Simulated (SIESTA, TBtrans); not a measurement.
# point contact of two Au(111) tips, apexes (Au and Au) 2.8 Å apart as built, 3 x 3 cell: electron transport, first of a series, part 2 of 4

The experiment to be met: in break junctions of the monovalent metals, Au among them, the last plateau before tunnelling lies close to 1 G0 and is taken as a one-atom contact (Quantum properties of atomic-sized conductors (review, 2002), arXiv cond-mat/0208239). How does the conductance change along a series of junctions, the first being point contact of two Au(111) tips, apexes (Au and Au) 2.8 Å apart as built, 3 x 3 cell? The current runs along the third cell vector; the first and last atoms are layers of the leads.

SIESTA 5.4.2 and TBtrans 5.4.2; PBEsol, numerical atomic orbitals (SZP), PseudoDojo norm-conserving files converted to PSML; Green functions with half-infinite leads (the session's first sound run).

So far. Step 2 (The electrode): SIESTA lists orbital radii in bohr. The longest on the lead's atoms, 6.08 bohr, is 3.22 Å, so two such orbitals overlap up to 6.44 Å; the nearest atoms of layers two apart are 9.78 Å apart. The projectors of the pseudopotentials let the Hamiltonian reach a little farther than the overlap. Step 3 (The junction at zero bias, case apex distance 2.8 Å): This run is periodic; the leads' self-energies come in only at the next step.

## Step 4: Transmission at zero bias, case apex distance 2.8 Å

This step: PBEsol, numerical atomic orbitals (SZP), PseudoDojo norm-conserving files converted to PSML; Hamiltonian of the periodic cell between leads' self-energies (TBtrans 5.4.2).

With the Hamiltonian fixed, the transmission follows on an energy grid along the real axis; no further self-consistency is needed.

File TBT.fdf:

```
TS.Voltage 0 eV
TBT.HS DEV.TSHS
%block TBT.k
  4 0 0 0.0
  0 4 0 0.0
  0 0 1 0.0
%endblock TBT.k
%block TBT.Contour.line
  from -1.02 eV to 1.02 eV
  delta 0.04 eV
  method mid-rule
%endblock TBT.Contour.line
TBT.T.Bulk true
TBT.DOS.Gf true
TBT.T.Eig 3
TBT.Elecs.Eta 0.0001 eV
%include DEV.fdf
```

Started as:

```bash
$ OMP_NUM_THREADS=1 mpirun -n 4 tbtrans TBT.fdf > s0.tbt0.out
```

The program printed:

```text
[set-up: chosen lines alone; mixer, timer, moment and ruler lines and repeats of a warning are left out throughout]
                           *  WELCOME TO TBtrans  *
reinit: Reading from file TBT.fdf
reinit: System Label: DEV
tbt: Number of transport k-points = 10
tbt: Electronic temperature (reference)             =  300.0000 K
tbt: No applied bias
tbt:           >> Electrodes <<
tbt: >> Left
tbt:   Chemical shift                               =    0.000000 eV
tbt:   Electronic temperature                       =  300.000000 K
tbt:   Electrode self-energy imaginary Eta          =  0.1000E-03 eV
tbt: >> Right
tbt:   Chemical shift                               =    0.000000 eV
tbt:   Electronic temperature                       =  300.000000 K
tbt:   Electrode self-energy imaginary Eta          =  0.1000E-03 eV
ts:              >> TBtrans contour <<
 Left principal cell is perfect!
 Right principal cell is perfect!
Region (17): [A]-device
  [ 28 -- 44 ]
  [ 1 -- 27 ]
  [ 28 -- 31 ]
  [ 45 -- 71 ]
  [ 33 -- 44 ]
Region (3): [TRI] device region
tbt: [memory] sum of electrode and sparse: 26.676 MB
tbt: Estimated file size of DEV.TBT.nc: 1.818 MB
[...]
Currents (ensure entire Fermi function window):
Left -> Right, V [V] / I [A]:  0.00000     V /  0.00000     A
Left -> Right, V [V] / P [W]:  0.00000     V /  0.00000     W
```

It took 9.4 min on 4 MPI ranks of Arm Neoverse V1, shared host; peak memory 0.39 GiB.

Numbers from this step:

```yaml
transmission_at_the_fermi_level: 0.9432
open_channels_of_the_lead: 7.685
conductance: 0.9373 G₀
thermopower: 2.440 μV/K
```

One spin. Table of transmission by energy, zero at the Fermi level:

| energy (eV) | transmission |
| --- | --- |
| -1.000 | 0.775 |
| -0.800 | 0.839 |
| -0.600 | 0.845 |
| -0.400 | 0.936 |
| -0.360 | 0.966 |
| -0.200 | 0.948 |
| 0.000 | 0.943 |
| 0.160 | 0.961 |
| 0.200 | 0.883 |
| 0.400 | 0.757 |
| 0.600 | 0.819 |
| 0.800 | 0.926 |
| 1.000 | 1.06 |

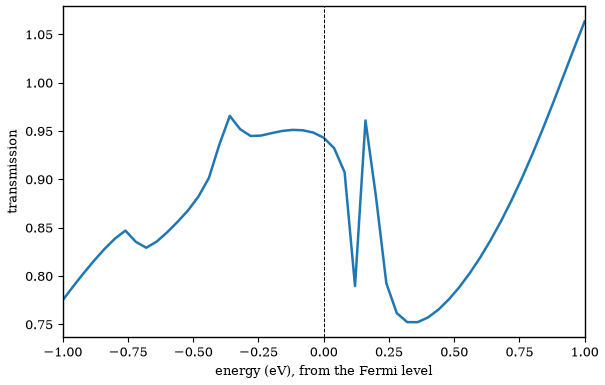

Transmission, plotted against energy.

At the mean Fermi level; k in fractions of b1, b2. Transmission by k:

| k1 | k2 | weight | t |
| --- | --- | --- | --- |
| -0.25 | -1.09e-17 | 0.125 | 0.9511 |
| 0 | 0 | 0.0625 | 0.1841 |
| 0.5 | 2.17e-17 | 0.0625 | 1.023 |
| -0.25 | 0.25 | 0.125 | 1.022 |
| 0 | 0.25 | 0.125 | 0.9511 |
| 0.25 | 0.25 | 0.125 | 0.9511 |
| 0.5 | 0.25 | 0.125 | 1.022 |
| -0.25 | 0.5 | 0.125 | 1.022 |
| 0 | 0.5 | 0.0625 | 1.023 |
| 0.5 | 0.5 | 0.0625 | 1.023 |

One spin. Open channels of the lead against energy, zero at the Fermi level:

| energy (eV) | open channels of the lead |
| --- | --- |
| -1.000 | 5.69 |
| -0.880 | 5.69 |
| -0.760 | 5.69 |
| -0.640 | 5.81 |
| -0.520 | 5.81 |
| -0.400 | 6.56 |
| -0.280 | 7.68 |
| -0.160 | 7.68 |
| -0.040 | 7.68 |
| 0.000 | 7.69 |
| 0.040 | 7.69 |
| 0.160 | 7.31 |
| 0.280 | 7.31 |
| 0.400 | 7.31 |
| 0.520 | 7.31 |
| 0.640 | 7.31 |
| 0.760 | 7.31 |
| 0.880 | 7.31 |
| 1.000 | 7.31 |

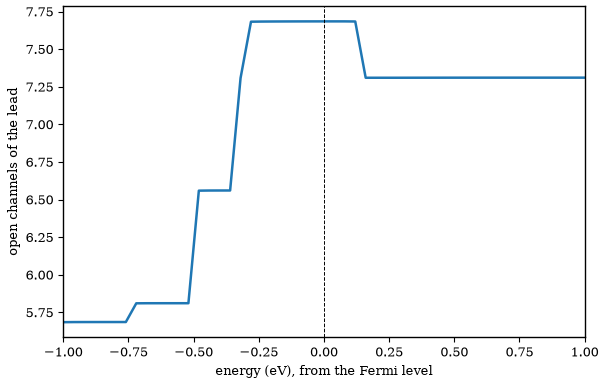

Open channels of the lead against energy.

Eigenchannel transmission against energy, zero at the Fermi level:

| energy (eV) | channel 1 | channel 2 | channel 3 |
| --- | --- | --- | --- |
| -1.000 | 0.771 | 0.00240 | 0.00143 |
| -0.800 | 0.834 | 0.00261 | 0.00198 |
| -0.600 | 0.839 | 0.00378 | 0.00302 |
| -0.400 | 0.925 | 0.00600 | 0.00478 |
| -0.200 | 0.931 | 0.00950 | 0.00753 |
| 0.000 | 0.917 | 0.0143 | 0.0118 |
| 0.200 | 0.851 | 0.0197 | 0.0122 |
| 0.400 | 0.711 | 0.0291 | 0.0173 |
| 0.600 | 0.752 | 0.0420 | 0.0255 |
| 0.800 | 0.832 | 0.0601 | 0.0346 |
| 1.000 | 0.937 | 0.0832 | 0.0435 |

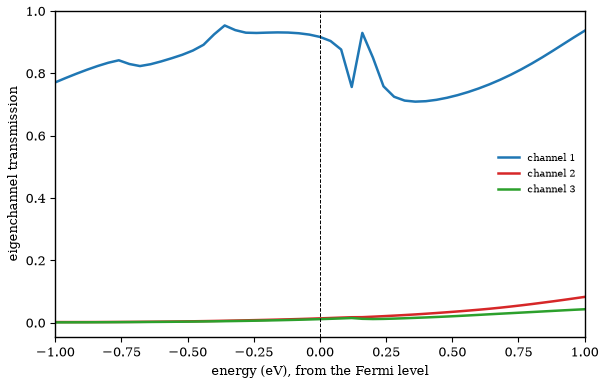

Eigenchannel transmission against energy.

The conductance is 0.937 G0. The largest eigenchannels at the Fermi level pass 0.92, 0.014 and 0.012 (means over the transverse mesh). By hand: With G0 = 2e²/h = 77.48 µS, G = 0.937 × 77.48 µS = 72.6 µS, a resistance of 13.8 kΩ a cell.

## Step 5: The junction at zero bias, case apex distance 2.95 Å

This step: PBEsol, numerical atomic orbitals (SZP), PseudoDojo norm-conserving files converted to PSML; periodic run of the junction (SIESTA 5.4.2).

Changed here: apex distance 2.95 Å.

File DEV.fdf:

```
SystemLabel DEV
NumberOfAtoms 71
NumberOfSpecies 1
%block ChemicalSpeciesLabel
  1 79 Au
%endblock ChemicalSpeciesLabel
LatticeConstant 1.0 Ang
%block LatticeVectors
  8.845906 0.000000 0.000000
  4.422953 7.660779 0.000000
  0.000000 0.000000 26.784751
%endblock LatticeVectors
AtomicCoordinatesFormat Ang
%block AtomicCoordinatesAndAtomicSpecies
  0.000000 0.000000 1.203775 1
  1.474318 2.553593 1.203775 1
  2.948635 5.107186 1.203775 1
  2.948635 0.000000 1.203775 1
  4.422953 2.553593 1.203775 1
  5.897271 5.107186 1.203775 1
  5.897271 0.000000 1.203775 1
  7.371588 2.553593 1.203775 1
  8.845906 5.107186 1.203775 1
  1.474318 0.851198 3.611326 1
  2.948635 3.404791 3.611326 1
  4.422953 5.958384 3.611326 1
  4.422953 0.851198 3.611326 1
  5.897271 3.404791 3.611326 1
  7.371588 5.958384 3.611326 1
  7.371588 0.851198 3.611326 1
  8.845906 3.404791 3.611326 1
  10.320223 5.958384 3.611326 1
  2.948635 1.702395 6.018877 1
  4.422953 4.255988 6.018877 1
  5.897271 6.809581 6.018877 1
  5.897271 1.702395 6.018877 1
  7.371588 4.255988 6.018877 1
  8.845906 6.809581 6.018877 1
  8.845906 1.702395 6.018877 1
  10.320223 4.255988 6.018877 1
  11.794541 6.809581 6.018877 1
  5.897271 5.107186 8.426427 1
  4.422953 2.553593 8.426427 1
  7.371588 2.553593 8.426427 1
  5.897271 3.404791 10.713600 1
  5.897271 3.404791 13.663600 1
  5.897271 5.107186 15.950773 1
  4.422953 2.553593 15.950773 1
  7.371588 2.553593 15.950773 1
  2.948635 1.702395 18.358324 1
  4.422953 4.255988 18.358324 1
  5.897271 6.809581 18.358324 1
  5.897271 1.702395 18.358324 1
  7.371588 4.255988 18.358324 1
  8.845906 6.809581 18.358324 1
  8.845906 1.702395 18.358324 1
  10.320223 4.255988 18.358324 1
  11.794541 6.809581 18.358324 1
  0.000000 0.000000 20.765875 1
  1.474318 2.553593 20.765875 1
  2.948635 5.107186 20.765875 1
  2.948635 0.000000 20.765875 1
  4.422953 2.553593 20.765875 1
  5.897271 5.107186 20.765875 1
  5.897271 0.000000 20.765875 1
  7.371588 2.553593 20.765875 1
  8.845906 5.107186 20.765875 1
  1.474318 0.851198 23.173425 1
  2.948635 3.404791 23.173425 1
  4.422953 5.958384 23.173425 1
  4.422953 0.851198 23.173425 1
  5.897271 3.404791 23.173425 1
  7.371588 5.958384 23.173425 1
  7.371588 0.851198 23.173425 1
  8.845906 3.404791 23.173425 1
  10.320223 5.958384 23.173425 1
  2.948635 1.702395 25.580976 1
  4.422953 4.255988 25.580976 1
  5.897271 6.809581 25.580976 1
  5.897271 1.702395 25.580976 1
  7.371588 4.255988 25.580976 1
  8.845906 6.809581 25.580976 1
  8.845906 1.702395 25.580976 1
  10.320223 4.255988 25.580976 1
  11.794541 6.809581 25.580976 1
%endblock AtomicCoordinatesAndAtomicSpecies
XC.Functional GGA
XC.Authors PBEsol
PAO.BasisSize SZP
PAO.EnergyShift 0.01 Ry
PAO.SplitNorm 0.15
Mesh.Cutoff 300 Ry
ElectronicTemperature 300 K
Spin non-polarized
MaxSCFIterations 200
SCF.MustConverge true
SCF.DM.Tolerance 0.0001
SCF.H.Tolerance 0.001 eV
SCF.Mixer.Method Pulay
SCF.Mixer.Weight 0.05
SCF.Mixer.History 10
WriteMullikenPop 1
%block kgrid.MonkhorstPack
  4 0 0 0.0
  0 4 0 0.0
  0 0 2 0.0
%endblock kgrid.MonkhorstPack
%block TS.Elecs
  Left
  Right
%endblock TS.Elecs
%block TS.Elec.Left
  HS ELEC.TSHS
  chemical-potential Left
  semi-inf-direction -A3
  electrode-position 1
  bulk false
  Eta 0.0001 eV
  Out-of-core true
  tbt.Out-of-core false
%endblock TS.Elec.Left
%block TS.Elec.Right
  HS ELEC.TSHS
  chemical-potential Right
  semi-inf-direction +A3
  electrode-position end -1
  bulk false
  Eta 0.0001 eV
  Out-of-core true
  tbt.Out-of-core false
%endblock TS.Elec.Right
%block TS.ChemPots
  Left
  Right
%endblock TS.ChemPots
%block TS.ChemPot.Left
  mu V/2
  contour.eq
    begin
      C-Left
      T-Left
    end
%endblock TS.ChemPot.Left
%block TS.Contour.C-Left
  part circle
  from -130.0 eV + V/2 to -10 kT + V/2
  points 40
  method g-legendre
%endblock TS.Contour.C-Left
%block TS.Contour.T-Left
  part tail
  from prev to inf
  points 10
  method g-fermi
%endblock TS.Contour.T-Left
%block TS.ChemPot.Right
  mu -V/2
  contour.eq
    begin
      C-Right
      T-Right
    end
%endblock TS.ChemPot.Right
%block TS.Contour.C-Right
  part circle
  from -130.0 eV - V/2 to -10 kT - V/2
  points 40
  method g-legendre
%endblock TS.Contour.C-Right
%block TS.Contour.T-Right
  part tail
  from prev to inf
  points 10
  method g-fermi
%endblock TS.Contour.T-Right
TS.Elecs.Neglect.Principal true
TS.Contours.Eq.Pole 2.5 eV
%block TS.Contours.nEq
  neq
%endblock TS.Contours.nEq
%block TS.Contour.nEq.neq
  part line
  from -|V|/2 - 5 kT to |V|/2 + 5 kT
  delta 0.02 eV
  method mid-rule
%endblock TS.Contour.nEq.neq
SaveElectrostaticPotential true
DM.UseSaveDM true
SolutionMethod diagon
TS.HS.Save true
```

Started as:

```bash
$ OMP_NUM_THREADS=1 mpirun -n 4 siesta DEV.fdf > s1.scf0.out
```

The program printed:

```text
[...]
initatomlists: Number of atoms, orbitals, and projectors:     71   923  1775
siesta: k-grid: Number of k-points = 23
Attempting to read DM from file... Failed...
InitMesh: MESH = 80 x 80 x 288 = 1843200
[...]
iscf     Eharris(eV)        E_KS(eV)     FreeEng(eV)     dDmax    Ef(eV) dHmax(eV)
[...]
scf:   20  -284670.193652  -284670.193662  -284670.245992  0.000039 -2.332907  0.002112
   scf:   21  -284670.193660  -284670.193661  -284670.245993  0.000016 -2.333193  0.001404
   scf:   22  -284670.193659  -284670.193660  -284670.245996  0.000020 -2.333365  0.001169
   scf:   23  -284670.193644  -284670.193652  -284670.245998  0.000028 -2.333598  0.000525
[...]
SCF Convergence by DM+H criterion
max |DM_out - DM_in|         :     0.0000284931
max |H_out - H_in|      (eV) :     0.0005251272
SCF cycle converged after 23 iterations
siesta:         Total = -284670.193652
siesta:         Fermi =      -2.333598
dhscf: Vacuum level (max, mean) =    1.537304    1.286589 eV
Job completed
```

Wall time 10 min (4 MPI ranks); peak memory 1.2 GiB.

The largest force on an atom between the electrode layers is 2.5 eV/Å, so this geometry lies well off its minimum at this level.

## Step 6: Transmission at zero bias, case apex distance 2.95 Å

This step: PBEsol, numerical atomic orbitals (SZP), PseudoDojo norm-conserving files converted to PSML; Hamiltonian of the periodic cell between leads' self-energies (TBtrans 5.4.2).

TBT.fdf is that of step 4.

Started as:

```bash
$ OMP_NUM_THREADS=1 mpirun -n 4 tbtrans TBT.fdf > s1.tbt0.out
```

The program printed:

```text
[set-up: chosen lines alone; mixer, timer, moment and ruler lines and repeats of a warning are left out throughout]
                           *  WELCOME TO TBtrans  *
reinit: Reading from file TBT.fdf
reinit: System Label: DEV
tbt: Number of transport k-points = 10
tbt: Electronic temperature (reference)             =  300.0000 K
tbt: No applied bias
tbt:           >> Electrodes <<
tbt: >> Left
tbt:   Chemical shift                               =    0.000000 eV
tbt:   Electronic temperature                       =  300.000000 K
[...]
tbt:   Electronic temperature                       =  300.000000 K
tbt:   Electrode self-energy imaginary Eta          =  0.1000E-03 eV
ts:              >> TBtrans contour <<
 Left principal cell is perfect!
 Right principal cell is perfect!
Region (17): [A]-device
  [ 28 -- 44 ]
  [ 1 -- 27 ]
  [ 28 -- 31 ]
  [ 45 -- 71 ]
  [ 33 -- 44 ]
Region (3): [TRI] device region
tbt: [memory] sum of electrode and sparse: 26.676 MB
tbt: Estimated file size of DEV.TBT.nc: 1.818 MB
[...]
Currents (ensure entire Fermi function window):
Left -> Right, V [V] / I [A]:  0.00000     V /  0.00000     A
Left -> Right, V [V] / P [W]:  0.00000     V /  0.00000     W
```

Run time: 9.6 min. Hardware: 4 MPI ranks; peak memory 0.39 GiB.

One spin. The transmission by energy, zero at the Fermi level:

| energy (eV) | transmission |
| --- | --- |
| -1.000 | 0.663 |
| -0.800 | 0.747 |
| -0.600 | 0.769 |
| -0.400 | 0.898 |
| -0.200 | 0.915 |
| 0.000 | 0.939 |
| 0.160 | 0.962 |
| 0.200 | 0.811 |
| 0.400 | 0.725 |
| 0.600 | 0.782 |
| 0.800 | 0.881 |
| 1.000 | 1.02 |

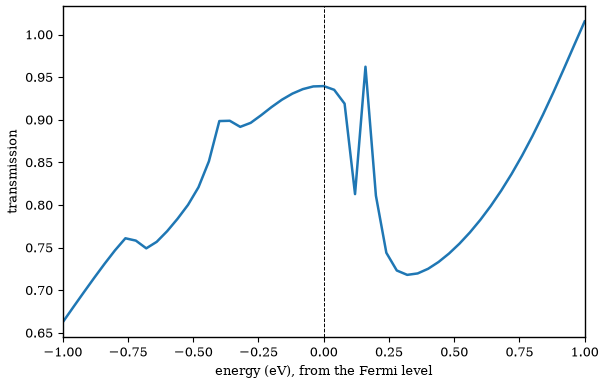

Transmission against energy.

The conductance is 0.934 G0, within 0.5 % of that of the case apex distance 2.8 Å. The largest eigenchannels at the Fermi level pass 0.92 and 0.0097 (means over the transverse mesh).

## Step 7: Self-consistent junction, 0 V, case apex distance 3.35 Å

This step: PBEsol, numerical atomic orbitals (SZP), PseudoDojo norm-conserving files converted to PSML; periodic run of the junction (SIESTA 5.4.2).

Changed here: apex distance 3.35 Å.

DEV.fdf, as its differences from that of step 5:

```diff
@@ -10,3 +10,3 @@
   4.422953 7.660779 0.000000
-  0.000000 0.000000 26.784751
+  0.000000 0.000000 27.184751
 %endblock LatticeVectors
@@ -45,42 +45,42 @@
   5.897271 3.404791 10.713600 1
-  5.897271 3.404791 13.663600 1
-  5.897271 5.107186 15.950773 1
-  4.422953 2.553593 15.950773 1
-  7.371588 2.553593 15.950773 1
-  2.948635 1.702395 18.358324 1
-  4.422953 4.255988 18.358324 1
-  5.897271 6.809581 18.358324 1
-  5.897271 1.702395 18.358324 1
-  7.371588 4.255988 18.358324 1
-  8.845906 6.809581 18.358324 1
-  8.845906 1.702395 18.358324 1
-  10.320223 4.255988 18.358324 1
-  11.794541 6.809581 18.358324 1
-  0.000000 0.000000 20.765875 1
-  1.474318 2.553593 20.765875 1
-  2.948635 5.107186 20.765875 1
-  2.948635 0.000000 20.765875 1
-  4.422953 2.553593 20.765875 1
-  5.897271 5.107186 20.765875 1
-  5.897271 0.000000 20.765875 1
-  7.371588 2.553593 20.765875 1
-  8.845906 5.107186 20.765875 1
-  1.474318 0.851198 23.173425 1
-  2.948635 3.404791 23.173425 1
-  4.422953 5.958384 23.173425 1
-  4.422953 0.851198 23.173425 1
-  5.897271 3.404791 23.173425 1
-  7.371588 5.958384 23.173425 1
-  7.371588 0.851198 23.173425 1
-  8.845906 3.404791 23.173425 1
-  10.320223 5.958384 23.173425 1
-  2.948635 1.702395 25.580976 1
-  4.422953 4.255988 25.580976 1
-  5.897271 6.809581 25.580976 1
-  5.897271 1.702395 25.580976 1
-  7.371588 4.255988 25.580976 1
-  8.845906 6.809581 25.580976 1
-  8.845906 1.702395 25.580976 1
-  10.320223 4.255988 25.580976 1
-  11.794541 6.809581 25.580976 1
+  5.897271 3.404791 14.063600 1
+  5.897271 5.107186 16.350773 1
+  4.422953 2.553593 16.350773 1
+  7.371588 2.553593 16.350773 1
+  2.948635 1.702395 18.758324 1
+  4.422953 4.255988 18.758324 1
+  5.897271 6.809581 18.758324 1
+  5.897271 1.702395 18.758324 1
+  7.371588 4.255988 18.758324 1
+  8.845906 6.809581 18.758324 1
+  8.845906 1.702395 18.758324 1
+  10.320223 4.255988 18.758324 1
+  11.794541 6.809581 18.758324 1
+  0.000000 0.000000 21.165875 1
+  1.474318 2.553593 21.165875 1
+  2.948635 5.107186 21.165875 1
+  2.948635 0.000000 21.165875 1
+  4.422953 2.553593 21.165875 1
+  5.897271 5.107186 21.165875 1
+  5.897271 0.000000 21.165875 1
+  7.371588 2.553593 21.165875 1
+  8.845906 5.107186 21.165875 1
+  1.474318 0.851198 23.573425 1
+  2.948635 3.404791 23.573425 1
+  4.422953 5.958384 23.573425 1
+  4.422953 0.851198 23.573425 1
+  5.897271 3.404791 23.573425 1
+  7.371588 5.958384 23.573425 1
+  7.371588 0.851198 23.573425 1
+  8.845906 3.404791 23.573425 1
+  10.320223 5.958384 23.573425 1
+  2.948635 1.702395 25.980976 1
+  4.422953 4.255988 25.980976 1
+  5.897271 6.809581 25.980976 1
+  5.897271 1.702395 25.980976 1
+  7.371588 4.255988 25.980976 1
+  8.845906 6.809581 25.980976 1
+  8.845906 1.702395 25.980976 1
+  10.320223 4.255988 25.980976 1
+  11.794541 6.809581 25.980976 1
 %endblock AtomicCoordinatesAndAtomicSpecies
```

Started as:

```bash
$ OMP_NUM_THREADS=1 mpirun -n 4 siesta DEV.fdf > s2.scf0.out
```

The program printed:

```text
[...]
initatomlists: Number of atoms, orbitals, and projectors:     71   923  1775
siesta: k-grid: Number of k-points = 23
Attempting to read DM from file... Failed...
InitMesh: MESH = 80 x 80 x 288 = 1843200
[...]
iscf     Eharris(eV)        E_KS(eV)     FreeEng(eV)     dDmax    Ef(eV) dHmax(eV)
[...]
scf:   22  -284669.538604  -284669.538604  -284669.589370  0.000016 -2.325133  0.001590
   scf:   23  -284669.538609  -284669.538607  -284669.589371  0.000018 -2.325318  0.001527
   scf:   24  -284669.538605  -284669.538606  -284669.589372  0.000013 -2.325478  0.001073
   scf:   25  -284669.538603  -284669.538604  -284669.589372  0.000008 -2.325559  0.000680
[...]
SCF Convergence by DM+H criterion
max |DM_out - DM_in|         :     0.0000075750
max |H_out - H_in|      (eV) :     0.0006796524
SCF cycle converged after 25 iterations
siesta:         Total = -284669.538604
siesta:         Fermi =      -2.325559
dhscf: Vacuum level (max, mean) =    1.541455    1.197241 eV
Job completed
```

The job ended after 11 min (4 MPI ranks; peak memory 1.2 GiB).

The largest force on an atom between the electrode layers is 2.5 eV/Å, so this geometry lies well off its minimum at this level.

## Step 8: T(E) at 0 V, case apex distance 3.35 Å

This step: PBEsol, numerical atomic orbitals (SZP), PseudoDojo norm-conserving files converted to PSML; Hamiltonian of the periodic cell between leads' self-energies (TBtrans 5.4.2).

TBT.fdf is that of step 6.

Started as:

```bash
$ OMP_NUM_THREADS=1 mpirun -n 4 tbtrans TBT.fdf > s2.tbt0.out
```

The program printed:

```text
[set-up: chosen lines alone; mixer, timer, moment and ruler lines and repeats of a warning are left out throughout]
                           *  WELCOME TO TBtrans  *
reinit: Reading from file TBT.fdf
reinit: System Label: DEV
tbt: Number of transport k-points = 10
tbt: Electronic temperature (reference)             =  300.0000 K
tbt: No applied bias
tbt:           >> Electrodes <<
tbt: >> Left
tbt:   Chemical shift                               =    0.000000 eV
tbt:   Electronic temperature                       =  300.000000 K
[...]
tbt:   Electronic temperature                       =  300.000000 K
tbt:   Electrode self-energy imaginary Eta          =  0.1000E-03 eV
ts:              >> TBtrans contour <<
 Left principal cell is perfect!
 Right principal cell is perfect!
Region (17): [A]-device
  [ 28 -- 44 ]
  [ 1 -- 27 ]
  [ 28 -- 31 ]
  [ 45 -- 71 ]
  [ 33 -- 44 ]
Region (3): [TRI] device region
tbt: [memory] sum of electrode and sparse: 26.655 MB
tbt: Estimated file size of DEV.TBT.nc: 1.818 MB
[...]
Currents (ensure entire Fermi function window):
Left -> Right, V [V] / I [A]:  0.00000     V /  0.00000     A
Left -> Right, V [V] / P [W]:  0.00000     V /  0.00000     W
```

Run time: 9.6 min. Hardware: 4 MPI ranks; peak memory 0.39 GiB.

One spin. The transmission by energy, zero at the Fermi level:

| energy (eV) | transmission |
| --- | --- |
| -1.000 | 0.392 |
| -0.800 | 0.482 |
| -0.600 | 0.532 |
| -0.400 | 0.646 |
| -0.200 | 0.740 |
| 0.000 | 0.838 |
| 0.080 | 0.867 |
| 0.200 | 0.622 |
| 0.400 | 0.619 |
| 0.600 | 0.672 |
| 0.800 | 0.749 |
| 1.000 | 0.864 |

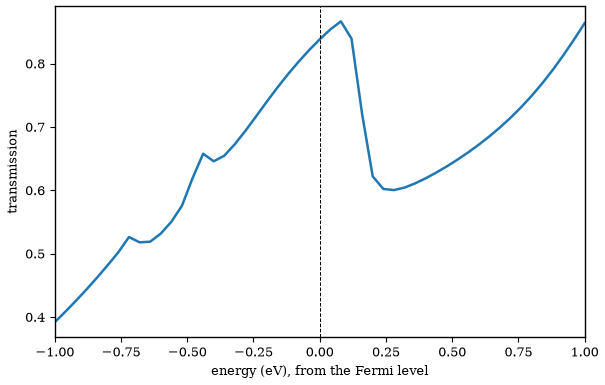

Transmission, plotted against energy.

The conductance is 0.836 G0, 11 % under that of the case apex distance 2.8 Å. At the Fermi level one eigenchannel carries it, with T = 0.83 (means over the transverse mesh).

(Continued in part 3 of 4.)

[Logs are printed without paths, hosts, clocks, repeated set-up lines and the standing remarks that a program may print on its own settings, such as how far it seeks lower states.]

[Hosts, paths, dates, database ids (printed as entryN), source tags and the programs' standing remarks are cut or masked in the printed files.]

[The hand estimate by Mott's formula is printed only where it lies within 25 % of the full integral.]
